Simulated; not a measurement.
# Magnetic order of GdRh₃B₂ against temperature

GdRh₃B₂ in the hexagonal space group P6/mmm, with a = 5.403 Å and c = 3.112 Å. Exchange couplings were calculated with the PBEsol+U functional (a plane-wave cutoff of 420 eV and 10 × 10 × 14 k-points), with U = 6 eV on Gd f, in the ferromagnetic state. A classical Heisenberg model with these couplings (pairs out to 9.3 Å, 768 spins in a periodic cell) was then sampled by Monte Carlo. The order parameter is 1 when all spins follow the pattern of the state that the couplings come from.

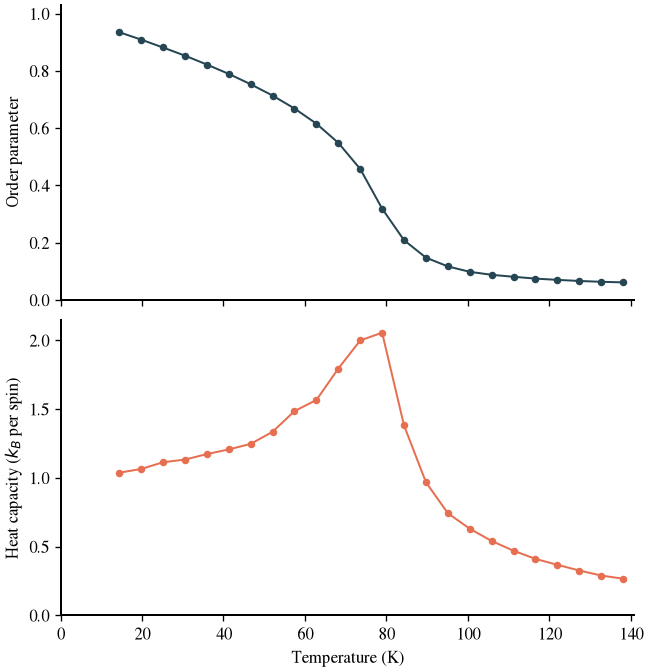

The heat capacity is highest at 79 K, and the order parameter falls through one half at 71 K. Mean-field theory with the same couplings gives 120 K, 52 % more: it leaves out fluctuations, and the small cell moves the peak down by a few per cent too. Whether the real crystal orders in this way isn't compared here.

Measured cost: 13 min on 8 threads of Intel Xeon at 2.70GHz, shared host (SCF, exchange couplings and bands, from a saved state, PBEsol+U, spin-polarised, GdB2Rh3, 6 atoms, k-mesh 10×10×14, cutoff 420 eV). The earlier runs whose files it reads are not counted.
